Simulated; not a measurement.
# CaGe2Au2: substituted relatives, part 2 of 3

The structure type of CaGe2Au2 is kept and its elements are changed: Ca → Cu. Wanted are volume, gap and formation energy of each.

DFT r2SCAN, scalar-relativistic, plane waves, PAW. The steps go on from the part before.

### Step 4. Rough relaxation on the coarse mesh (CuGe2Au2)

input.yaml

```yaml
crystal:
  lattice:
    - [-2.1268311275, 2.1268311275, 4.944412037]
    - [2.1268311275, -2.1268311275, 4.944412037]
    - [2.1268311275, 2.1268311275, -4.944412037]
  atoms:
    - { symbol: Cu, position: [0.0, 0.0, 0.0] }
    - { symbol: Ge, position: [0.3822587619, 0.3822587619, 0.0] }
    - { symbol: Ge, position: [0.6177412381, 0.6177412381, 0.0] }
    - { symbol: Au, position: [0.75, 0.25, 0.5] }
    - { symbol: Au, position: [0.25, 0.75, 0.5] }
basis:
  ecutwfc: 500
kpoints:
  mp_grid: { grid: [6, 6, 6] }
hamiltonian:
  xc: r2scan
scf:
  occupations: { method: gaussian, width: 0.1 }
output:
  forces: true
  stress: true
  eigenvalues: true
relax:
  adjacent_minimum: "off"
  f_tol: 0.05
  max_steps: 60
  cell: { stress_tol: 0.5 }
```

On the command line:

```
$ dft run input.yaml --threads 1 --pin off --max-ram 2560MiB --backend cpu --events-out ev --progress --plain --runs-dir out
```

The program printed:

```text
Warning: RAYON_NUM_THREADS=1 ignored (pool sized by the plan → 1); use --threads N
Engine: dft, aarch64-unknown-linux-gnu
Pseudopotentials: kind: paw
Pseudopotential: Cu, paw, valence charge 19, recommended cutoff 500 eV (meta_gga), Cu.paw
Pseudopotential: Ge, paw, valence charge 14, recommended cutoff 500 eV (meta_gga), Ge.paw
Pseudopotential: Au, paw, valence charge 19, recommended cutoff 500 eV (meta_gga), Au.paw
Functional definition: r2SCAN
  parameter k0 = 0.174
  parameter k1 = 0.065
  parameter a1 = 4.9479
  exchange = r2scan_x(k0 = k0, k1 = k1, a1 = a1)
  correlation = r2scan_c
Crystal: 5 atoms, lattice volume = 89.462 Å³
Basis set: ecut = 500 eV, 2275 PW (Γ), exchange–correlation on 180×180×180 points (64 copies of the dense FFT grid, shifted against one another)
Bands: 51, of which v1, the nominal top of the filled ones, is band 43 counted from 1 (42 counted from 0)
Symmetry: 16 space group operations
Space group: I4/mmm (ITA 139), of the structure as read, at distance tolerance 4.5e-5 Å
k-points: 30 of 216
Non-local potential: Cu, projectors of the file, l = 0: 3, l = 1: 2, l = 2: 3, l = 3: 1
Non-local potential: Ge, projectors of the file, l = 0: 2, l = 1: 2, l = 2: 3, l = 3: 1
Non-local potential: Au, projectors of the file, l = 0: 3, l = 1: 2, l = 2: 2, l = 3: 1
PAW form: soft (Blöchl's): semilocal exchange-correlation on the pseudo side does not see the compensation charge
PAW frozen core: Cu, regenerated for the run's functional (the file was generated under x = pbe(κ = 0.804, μ = 0.2195149727645171), c = pbe(β = 0.06672455060314922))
PAW frozen core: Ge, regenerated for the run's functional (the file was generated under x = pbe(κ = 0.804, μ = 0.2195149727645171), c = pbe(β = 0.06672455060314922))
PAW frozen core: Au, regenerated for the run's functional (the file was generated under x = pbe(κ = 0.804, μ = 0.2195149727645171), c = pbe(β = 0.06672455060314922))
PAW one-centre angular grid: Cu, 590 points (default); XC on 160 Gauss nodes
PAW one-centre angular grid: Ge, 590 points (default); XC on 160 Gauss nodes
PAW one-centre angular grid: Au, 590 points (default); XC on 160 Gauss nodes
Initial density: superposition of atomic densities (neutral atoms: chi_scale 0, normalization atom), corrected by the library's trained network
Initial wavefunctions: pseudopotential atomic-orbital guess
Functional: x = r2scan, c = r2scan; τ floored in thin density (d = 2e-4 eV/Å³)
SCF iter   1: F=—  HF=-41561.750471 eV  |F-HF|=—  |Δ(HF+E_count)|=         —  Δρ=2.25e-2  dr2=2.88e-1  dr2_τ=2.68e-2  ethr=1.77e-3  ⟨swp⟩=6.0  Hψ=5209  notcnv=0  defer=4
preconditioner: auto → Kerker (q_TF=auto, 2.705 Å⁻¹)  [metal: Δε(μ)=0.110 eV  Ē_g=16.524 eV  σ=0.100 eV  W_gap=0.46  n_scr=32 (ndim 8)  ℏωp=30.7 eV  f_vac=0.002  D(μ)=1.97/eV (n_scr^D=10)]
SCF iter   2: F=—  HF=-41561.742957 eV  |F-HF|=—  |Δ(HF+E_count)|=   7.51e-3  Δρ=1.05e-2  dr2=6.87e-2  dr2_τ=3.04e-3  ethr=3.39e-4  ⟨swp⟩=2.0  Hψ=3213  notcnv=0  defer=87
SCF iter   3: F=—  HF=-41561.723480 eV  |F-HF|=—  |Δ(HF+E_count)|=   1.95e-2  Δρ=6.67e-3  dr2=2.89e-2  dr2_τ=6.90e-4  ethr=8.08e-5  ⟨swp⟩=2.0  Hψ=2873  notcnv=0  defer=87
SCF iter   4: F=—  HF=-41561.720047 eV  |F-HF|=—  |Δ(HF+E_count)|=   3.43e-3  Δρ=2.02e-3  dr2=3.78e-3  dr2_τ=8.79e-5  ethr=3.39e-5  ⟨swp⟩=2.0  Hψ=1890  notcnv=0  defer=87
SCF iter   5: F=—  HF=-41561.720049 eV  |F-HF|=—  |Δ(HF+E_count)|=   1.88e-6  Δρ=9.27e-4  dr2=1.18e-3  dr2_τ=1.02e-5  ethr=4.45e-6  ⟨swp⟩=3.0  Hψ=2625  notcnv=0  defer=87
SCF iter   6: F=—  HF=-41561.720228 eV  |F-HF|=—  |Δ(HF+E_count)|=   1.79e-4  Δρ=6.47e-4  dr2=4.57e-4  dr2_τ=1.16e-5  ethr=1.38e-6  ⟨swp⟩=3.0  Hψ=2781  notcnv=0  defer=87
SCF iter   7: F=—  HF=-41561.720144 eV  |F-HF|=—  |Δ(HF+E_count)|=   8.31e-5  Δρ=1.84e-4  dr2=2.16e-5  dr2_τ=7.24e-7  ethr=5.38e-7  ⟨swp⟩=2.0  Hψ=2359  notcnv=0  defer=87
SCF iter   8: F=—  HF=-41561.720084 eV  |F-HF|=—  |Δ(HF+E_count)|=   6.00e-5  Δρ=4.17e-5  dr2=2.80e-6  dr2_τ=6.63e-8  ethr=2.55e-8  ⟨swp⟩=2.0  Hψ=2718  notcnv=0  defer=87
SCF iter   9: F=—  HF=-41561.720085 eV  |F-HF|=—  |Δ(HF+E_count)|=   1.59e-7  Δρ=1.39e-5  dr2=2.57e-7  dr2_τ=4.38e-9  ethr=3.30e-9  ⟨swp⟩=2.0  Hψ=2059  notcnv=0  defer=87
SCF iter  10: F=-41561.720085 eV  HF=-41561.720085 eV  |F-HF|=1.79e-8  |Δ(HF+E_count)|=   3.70e-8  Δρ=5.69e-6  dr2=3.69e-8  dr2_τ=4.53e-9  ethr=1.18e-10  ⟨swp⟩=8.9  Hψ=6228  notcnv=0
SCF 1 converged in 10 iterations: F = -41561.720085 eV  dr2 = 3.69e-8
relax step   1: F+E_penalty+E_count = -41561.72008465 eV  Δ(F+E_penalty+E_count) = +0.000e0 eV  max|allowed force component| = 7.347e-1 eV/Å  Δτ_max = 0.0000 Å  P = +8.320 GPa  Ω = 89.462 Å³  (10 SCF iters, dr2 threshold 1.00e-7 eV, accepted)
Crystal: 5 atoms, lattice volume = 97.384 Å³
Basis set: ecut = 500 eV, 2519 PW (Γ), exchange–correlation on 180×180×180 points (64 copies of the dense FFT grid, shifted against one another)
Initial density: handed on by an earlier stage of this run
Initial wavefunctions: those handed on with the density
iter 1 solved again at ethr=3.99e-4 eV; its pass at ethr=3.10e-3 eV (dr2=3.39e-1 eV) is discarded
SCF iter   1: F=—  HF=-41561.236332 eV  |F-HF|=—  |Δ(HF+E_count)|=         —  Δρ=1.32e-2  dr2=3.42e-1  dr2_τ=5.79e-1  ethr=3.99e-4  ⟨swp⟩=1.3  Hψ=7666  notcnv=0
preconditioner: auto → Kerker (q_TF=auto, 2.667 Å⁻¹)  [metal: Δε(μ)=0.072 eV  Ē_g=15.829 eV  σ=0.100 eV  W_gap=0.39  n_scr=32 (ndim 8)  ℏωp=29.4 eV  f_vac=0.008  D(μ)=1.66/eV (n_scr^D=10)]
SCF iter   2: F=—  HF=-41561.911176 eV  |F-HF|=—  |Δ(HF+E_count)|=   6.75e-1  Δρ=5.24e-3  dr2=6.74e-2  dr2_τ=7.10e-3  ethr=3.99e-4  ⟨swp⟩=2.0  Hψ=2833  notcnv=0
SCF iter   3: F=—  HF=-41561.902099 eV  |F-HF|=—  |Δ(HF+E_count)|=   9.08e-3  Δρ=3.23e-3  dr2=2.43e-2  dr2_τ=4.79e-4  ethr=7.93e-5  ⟨swp⟩=1.0  Hψ=1763  notcnv=0  defer=1
SCF iter   4: F=—  HF=-41561.902763 eV  |F-HF|=—  |Δ(HF+E_count)|=   6.64e-4  Δρ=5.72e-3  dr2=2.17e-2  dr2_τ=1.64e-4  ethr=2.86e-5  ⟨swp⟩=2.0  Hψ=2856  notcnv=0  defer=4
SCF iter   5: F=—  HF=-41561.897499 eV  |F-HF|=—  |Δ(HF+E_count)|=   5.26e-3  Δρ=9.63e-4  dr2=1.15e-3  dr2_τ=1.77e-5  ethr=2.56e-5  ⟨swp⟩=2.0  Hψ=2745  notcnv=0  defer=4
SCF iter   6: F=—  HF=-41561.897535 eV  |F-HF|=—  |Δ(HF+E_count)|=   3.65e-5  Δρ=2.52e-4  dr2=1.32e-4  dr2_τ=4.01e-6  ethr=1.35e-6  ⟨swp⟩=2.6  Hψ=2503  notcnv=0  defer=64
SCF iter   7: F=—  HF=-41561.897473 eV  |F-HF|=—  |Δ(HF+E_count)|=   6.27e-5  Δρ=2.91e-4  dr2=8.42e-5  dr2_τ=9.80e-7  ethr=1.56e-7  ⟨swp⟩=2.0  Hψ=2361  notcnv=0  defer=64
SCF iter   8: F=—  HF=-41561.897471 eV  |F-HF|=—  |Δ(HF+E_count)|=   1.87e-6  Δρ=9.88e-5  dr2=9.12e-6  dr2_τ=1.83e-7  ethr=9.91e-8  ⟨swp⟩=2.0  Hψ=2348  notcnv=0  defer=64
SCF iter   9: F=—  HF=-41561.897467 eV  |F-HF|=—  |Δ(HF+E_count)|=   3.66e-6  Δρ=4.54e-5  dr2=1.42e-6  dr2_τ=2.14e-8  ethr=1.07e-8  ⟨swp⟩=2.0  Hψ=2632  notcnv=0  defer=64
SCF iter  10: F=-41561.897468 eV  HF=-41561.897468 eV  |F-HF|=1.04e-7  |Δ(HF+E_count)|=   6.22e-7  Δρ=1.38e-5  dr2=2.19e-7  dr2_τ=7.09e-9  ethr=5.88e-10  ⟨swp⟩=9.1  Hψ=6825  notcnv=0
SCF 2 converged in 10 iterations: F = -41561.897468 eV  dr2 = 2.19e-7
relax step   2: F+E_penalty+E_count = -41561.89746762 eV  Δ(F+E_penalty+E_count) = -1.774e-1 eV  max|allowed force component| = 5.038e-1 eV/Å  Δτ_max = 0.0005 Å  P = -1.264 GPa  Ω = 97.384 Å³  energy of the carried Pulay correction = -3.763e-3 eV  (10 SCF iters, dr2 threshold 5.00e-7 eV, accepted)
Crystal: 5 atoms, lattice volume = 96.831 Å³
Basis set: ecut = 500 eV, 2485 PW (Γ), exchange–correlation on 180×180×180 points (64 copies of the dense FFT grid, shifted against one another)
iter 1 solved again at ethr=4.68e-6 eV; its pass at ethr=3.10e-3 eV (dr2=3.98e-3 eV) is discarded
SCF iter   1: F=—  HF=-41561.898230 eV  |F-HF|=—  |Δ(HF+E_count)|=         —  Δρ=2.62e-3  dr2=3.97e-3  dr2_τ=2.02e-2  ethr=4.68e-6  ⟨swp⟩=2.0  Hψ=7843  notcnv=0
preconditioner: auto → Resta (q_TF=auto, 2.670 Å⁻¹)  ε∞=4.4  [insulator: Δε(μ)=0.112 eV  Ē_g=15.884 eV  σ=0.100 eV  W_gap=0.53  n_scr=32 (ndim 8)  ℏωp=29.5 eV  f_vac=0.007  D(μ)=1.03/eV (n_scr^D=2)  ε∞_Penn≈4.4]
SCF iter   2: F=—  HF=-41561.920463 eV  |F-HF|=—  |Δ(HF+E_count)|=   2.22e-2  Δρ=1.39e-3  dr2=6.17e-4  dr2_τ=9.77e-5  ethr=4.67e-6  ⟨swp⟩=2.0  Hψ=2555  notcnv=0
SCF iter   3: F=—  HF=-41561.920595 eV  |F-HF|=—  |Δ(HF+E_count)|=   1.32e-4  Δρ=8.93e-4  dr2=4.00e-4  dr2_τ=8.02e-6  ethr=7.26e-7  ⟨swp⟩=2.0  Hψ=2804  notcnv=0
SCF iter   4: F=—  HF=-41561.920514 eV  |F-HF|=—  |Δ(HF+E_count)|=   8.10e-5  Δρ=4.87e-4  dr2=1.08e-4  dr2_τ=3.11e-6  ethr=4.71e-7  ⟨swp⟩=2.0  Hψ=2804  notcnv=0
SCF iter   5: F=—  HF=-41561.920528 eV  |F-HF|=—  |Δ(HF+E_count)|=   1.43e-5  Δρ=1.65e-4  dr2=1.46e-5  dr2_τ=5.92e-7  ethr=1.28e-7  ⟨swp⟩=2.0  Hψ=1732  notcnv=0
SCF iter   6: F=—  HF=-41561.920535 eV  |F-HF|=—  |Δ(HF+E_count)|=   6.51e-6  Δρ=3.66e-5  dr2=7.65e-7  dr2_τ=2.74e-8  ethr=1.72e-8  ⟨swp⟩=2.0  Hψ=2144  notcnv=0
SCF iter   7: F=-41561.920536 eV  HF=-41561.920536 eV  |F-HF|=2.12e-8  |Δ(HF+E_count)|=   6.13e-7  Δρ=8.69e-6  dr2=5.41e-8  dr2_τ=1.61e-9  ethr=5.88e-10  ⟨swp⟩=5.5  Hψ=6354  notcnv=0
SCF 3 converged in 7 iterations: F = -41561.920536 eV  dr2 = 5.41e-8
relax step   3: F+E_penalty+E_count = -41561.92053556 eV  Δ(F+E_penalty+E_count) = -2.307e-2 eV  max|allowed force component| = 2.312e-1 eV/Å  Δτ_max = 0.0226 Å  P = -0.548 GPa  Ω = 96.831 Å³  energy of the carried Pulay correction = -3.511e-3 eV  (7 SCF iters, dr2 threshold 5.00e-7 eV, accepted)
[... 12 lines left out ...]
relax step   4: F+E_penalty+E_count = -41561.93477924 eV  Δ(F+E_penalty+E_count) = -1.424e-2 eV  max|allowed force component| = 3.737e-2 eV/Å  Δτ_max = 0.0510 Å  P = +0.123 GPa  Ω = 96.419 Å³  energy of the carried Pulay correction = -3.321e-3 eV  (8 SCF iters, dr2 threshold 5.00e-7 eV, accepted)
Initial wavefunctions: pseudopotential atomic-orbital guess (no wavefunctions were taken with the density)
iter 1 solved again at ethr=1.81e-7 eV; its pass at ethr=3.10e-3 eV (dr2=1.54e-4 eV) is discarded
SCF iter   1: F=—  HF=-41561.917307 eV  |F-HF|=—  |Δ(HF+E_count)|=         —  Δρ=1.82e-3  dr2=7.17e-5  dr2_τ=7.03e-5  ethr=1.81e-7  ⟨swp⟩=3.1  Hψ=9022  notcnv=0
preconditioner: auto → Kerker (q_TF=auto, 2.672 Å⁻¹)  [metal: Δε(μ)=0.094 eV  Ē_g=15.920 eV  σ=0.100 eV  W_gap=0.45  n_scr=32 (ndim 8)  ℏωp=29.5 eV  f_vac=0.007  D(μ)=1.21/eV (n_scr^D=2)]
SCF iter   2: F=—  HF=-41561.933195 eV  |F-HF|=—  |Δ(HF+E_count)|=   1.59e-2  Δρ=9.43e-4  dr2=4.36e-5  dr2_τ=4.62e-4  ethr=8.44e-8  ⟨swp⟩=2.0  Hψ=2149  notcnv=0
SCF iter   3: F=—  HF=-41561.939110 eV  |F-HF|=—  |Δ(HF+E_count)|=   5.92e-3  Δρ=3.36e-4  dr2=1.30e-5  dr2_τ=5.00e-5  ethr=5.13e-8  ⟨swp⟩=2.0  Hψ=2809  notcnv=0
SCF iter   4: F=—  HF=-41561.939812 eV  |F-HF|=—  |Δ(HF+E_count)|=   7.02e-4  Δρ=3.15e-5  dr2=7.26e-7  dr2_τ=1.08e-7  ethr=1.53e-8  ⟨swp⟩=2.0  Hψ=2805  notcnv=0
SCF iter   5: F=—  HF=-41561.939892 eV  |F-HF|=—  |Δ(HF+E_count)|=   7.99e-5  Δρ=2.05e-5  dr2=3.47e-7  dr2_τ=2.97e-8  ethr=8.54e-10  ⟨swp⟩=2.0  Hψ=2443  notcnv=0
SCF iter   6: F=—  HF=-41561.939892 eV  |F-HF|=—  |Δ(HF+E_count)|=   5.26e-7  Δρ=1.41e-5  dr2=1.94e-7  dr2_τ=6.30e-9  ethr=4.08e-10  ⟨swp⟩=2.0  Hψ=2440  notcnv=0
SCF iter   7: F=—  HF=-41561.939892 eV  |F-HF|=—  |Δ(HF+E_count)|=   4.80e-8  Δρ=3.09e-6  dr2=2.18e-8  dr2_τ=3.25e-10  ethr=2.29e-10  ⟨swp⟩=2.1  Hψ=1890  notcnv=0
SCF iter   8: F=-41561.939892 eV  HF=-41561.939892 eV  |F-HF|=1.34e-9  |Δ(HF+E_count)|=   1.96e-9  Δρ=1.85e-6  dr2=4.76e-9  dr2_τ=4.83e-11  ethr=5.88e-12  ⟨swp⟩=3.0  Hψ=5565  notcnv=0
SCF 5 converged in 8 iterations: F = -41561.939892 eV  dr2 = 4.76e-9
relax step   5: F+E_penalty+E_count = -41561.93989223 eV  Δ(F+E_penalty+E_count) = -5.113e-3 eV  max|allowed force component| = 3.728e-2 eV/Å  Δτ_max = 0.0000 Å  P = +0.145 GPa  Ω = 96.419 Å³  stress off target by 1.67e-1 GPa  SCF on the basis re-selected at this cell (its energy is not comparable with the rows above)  (8 SCF iters)
basis re-selected at this cell: Δ(F+E_penalty+E_count) = -5.113e-3 eV, ΔP = +0.022 GPa vs the last step (what re-selecting the basis moved, of the pressure what is left beyond the Pulay correction that the steps carried, after the strain that the cell walked since its last selection, with what the two solves' SCF thresholds leave and, on support functions, any second-order correction that the steps lacked; it is no measure of the basis error at this ecutwfc). This SCF's stress stands 1.67e-1 GPa from its target on what of the cell is left free (relax.cell.stress_tol is 5.00e-1 GPa) and its largest allowed force component is 3.73e-2 eV/Å (relax.f_tol is 5.00e-2 eV/Å): within both
SCF converged after 8 iterations
Free energy (F): -41561.939892 eV
Harris-Foulkes:  -41561.939892 eV  (|F-HF|=1.34e-9)
Internal energy: -41561.933824 eV  (E = F + TS)
E sigma→0 (E₀):  -41561.936858 eV
Entropy (-TS):   -0.006069 eV (-1.214 meV/atom)
Fermi energy:    13.425512 eV
--- Per-component energies (eV) ---
  E_band       = -1381.353533
  E_kinetic    = 1730.345696
  E_local      = -13722.009288  (includes V_loc(G=0)·N_el)
  E_nonlocal   = 1399.901592
  E_hartree    = 5969.987850
  E_xc         = -654.950058
  E_vxc        = -870.124793  (∫ρ·V_xc dr)
  E_paw        = -25221.753890  (= ΣΔE_a)
  E_vpaw       = -1918.211693  (= ΣTr[D̂ρ^β])
  E_aug_tail   = 0.001635  (compensation charges beyond the density's cutoff)
  E_vtau       = 58.772583  (kinetic-family band-sum trace: ∫τ·v_τ [+ j·A + Jᵃ·Aᵃ] dr)
  E_ewald      = -11060.632073
  E_core_change = -2.825287  (= ΣΔE_core)
  E_smearing   = -0.006069  (= −TS)
  E_closure    = 0.000000  (closes the sum)
  Σ components = -41561.939892   (vs F -41561.939892, Δ=0.00e0)
--- Forces (eV/Å), atoms counted from 1 ---
  atom   1  Cu     0.00000000     0.00000000     0.00000000
  atom   2  Ge     0.00000000    -0.00000000     0.03728316
  atom   3  Ge    -0.00000000     0.00000000    -0.03728316
  atom   4  Au     0.00000000     0.00000000     0.00000000
  atom   5  Au     0.00000000    -0.00000000     0.00000000
  max |Σ_I F_I| component: 1.56e-17 eV/Å
--- Stress (GPa, compression-positive) ---
        0.167179       0.000000       0.000000
        0.000000       0.167179       0.000000
        0.000000       0.000000       0.099665
  P = ⅓ Tr σ = 0.1447 GPa (1.447 kbar)
--- Band table (eV; the first three rows and the last of 30) ---
  k-point 0: bands = ["-102.2616", "-95.3686", "-95.3669", "-58.1373", "-58.1373", "-58.1334", "-46.2581", "-46.2581", "-46.2242", "-46.2242", "-46.1472", "-46.1411", "-12.4830", "-12.3756", "-12.3756", "-12.3430", "-12.3300", "-12.3208", "-12.2978", "-12.2531", "-12.2531", "-12.1694", "0.8731", "3.8492", "6.3164", "6.8028", "6.8229", "6.8229", "8.1785", "8.1785", "8.6423", "8.7011", "9.5266", "9.6094", "9.6364", "10.7563", "10.7563", "11.0650", "11.2446", "11.3903", "12.6867", "12.6867", "13.8559", "14.0470", "14.3815", "14.3815", "16.4370", "17.2072", "19.0203", "19.0203", "21.4293"]
  k-point 1: bands = ["-102.2616", "-95.3684", "-95.3671", "-58.1373", "-58.1373", "-58.1334", "-46.2590", "-46.2489", "-46.2336", "-46.2235", "-46.1464", "-46.1418", "-12.4833", "-12.3780", "-12.3766", "-12.3426", "-12.3289", "-12.3198", "-12.2986", "-12.2547", "-12.2533", "-12.1694", "1.2073", "4.0075", "6.2165", "6.8579", "7.0462", "7.0988", "7.6719", "8.0215", "8.3974", "8.5613", "8.7107", "9.5431", "9.9281", "10.5427", "11.0414", "11.1733", "11.2504", "11.3209", "11.7832", "11.8577", "13.3706", "13.6039", "14.7561", "16.9491", "17.2508", "17.9385", "17.9803", "20.6068", "21.3903"]
  k-point 2: bands = ["-102.2616", "-95.3680", "-95.3675", "-58.1373", "-58.1373", "-58.1334", "-46.2608", "-46.2524", "-46.2305", "-46.2220", "-46.1448", "-46.1433", "-12.4838", "-12.3827", "-12.3787", "-12.3417", "-12.3266", "-12.3179", "-12.3000", "-12.2581", "-12.2538", "-12.1694", "1.9680", "4.3275", "5.8252", "6.6721", "7.3269", "7.3770", "7.4053", "7.8154", "8.2177", "8.4345", "8.5526", "9.1900", "9.2257", "10.3543", "10.9655", "11.0609", "11.0818", "11.3255", "11.6751", "11.8742", "12.0804", "12.9372", "14.1717", "18.3253", "18.6021", "19.7826", "19.8863", "21.0081", "21.1763"]
  k-point 29: bands = ["-102.2616", "-95.3686", "-95.3669", "-58.1373", "-58.1373", "-58.1334", "-46.2581", "-46.2581", "-46.2242", "-46.2242", "-46.1472", "-46.1410", "-12.4840", "-12.3784", "-12.3784", "-12.3465", "-12.3267", "-12.3139", "-12.3047", "-12.2501", "-12.2501", "-12.1685", "2.1555", "2.1595", "6.2427", "6.8217", "7.0856", "7.0856", "7.9991", "8.0088", "8.0088", "8.3834", "8.6454", "9.5262", "10.7698", "10.7698", "11.1473", "11.2171", "11.2405", "11.3213", "11.3213", "12.7529", "13.7579", "15.3451", "15.4235", "17.0409", "17.0409", "19.3614", "19.3614", "20.3251", "20.8992"]
--- Relaxed structure (4 steps of the walk, 4 accepted, 1 SCFs on fresh bases) ---
  F+E_penalty+E_count = -41561.93989223 eV   max|allowed force component| = 3.728e-2 eV/Å   (the final SCF, on the basis selected at the relaxed cell)
  cell:  # Å, volume = 96.4185 Å³
    - [-2.2593924755800576, 2.2593924755800576, 4.721903456833395]
    - [2.2593924755800576, -2.2593924755800576, 4.721903456833395]
    - [2.2593924755800576, 2.2593924755800576, -4.721903456833395]
  atoms:
    - { symbol: Cu, position: [1.3814531708815744e-19, 1.3814531708815722e-19, -3.945110887334154e-34] }
    - { symbol: Ge, position: [0.37487177844407826, 0.37487177844407826, -1.8416634843479034e-34] }
    - { symbol: Ge, position: [0.625128221555922, 0.625128221555922, -2.8138911022975506e-34] }
    - { symbol: Au, position: [0.7500000000000001, 0.25, 0.5000000000000001] }
    - { symbol: Au, position: [0.25, 0.7500000000000001, 0.5000000000000001] }
```

Wall time 1.9 min (1 thread of Arm Neoverse V1, shared host); peak memory 0.88 GiB.

Relaxation path:

| step | E - E(step 1) (eV/cell) | largest force component (eV/Å) | pressure (GPa) | volume (Å³) |
| --- | --- | --- | --- | --- |
| 1 | 0.0000 | 0.7347 | 8.32 | 89.46 |
| 2 | -0.1774 | 0.5038 | -1.26 | 97.38 |
| 3 | -0.2005 | 0.2312 | -0.55 | 96.83 |
| 4 | -0.2147 | 0.0374 | 0.12 | 96.42 |
| 5 | -0.2198 | 0.0373 | 0.14 | 96.42 |

Step 1 is the start. Step 5 repeats the geometry before it on a plane-wave basis chosen anew for that cell, so its energy need not be comparable with the rows above.

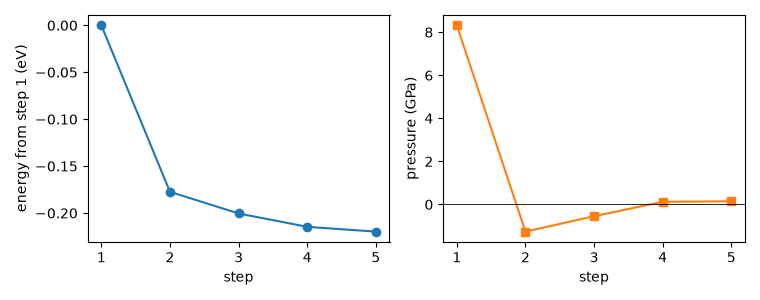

Energy and pressure along the relaxation.

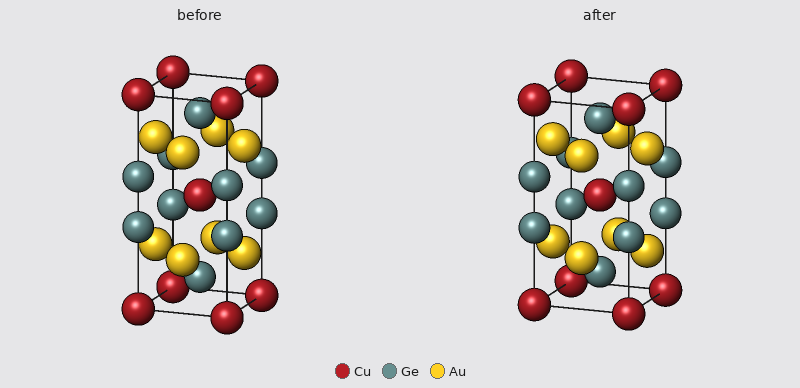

Before and after, at one scale.

Lengths and angles in the start's conventional setting:

|  | before | after | change |
| --- | --- | --- | --- |
| a (Å) | 4.254 | 4.519 | +6.2 % |
| b (Å) | 4.254 | 4.519 | +6.2 % |
| c (Å) | 9.889 | 9.444 | -4.5 % |
| volume (Å³/atom) | 17.89 | 19.28 | +7.8 % |
| shortest distance (Å) | 2.329 | 2.363 | +1.5 % |
| space group (0.01 Å) | I4/mmm | I4/mmm | same |

The run keeps the 16 symmetry operations of the start, so it could not have lowered the symmetry.

(Part 2 of 3 ends here.)
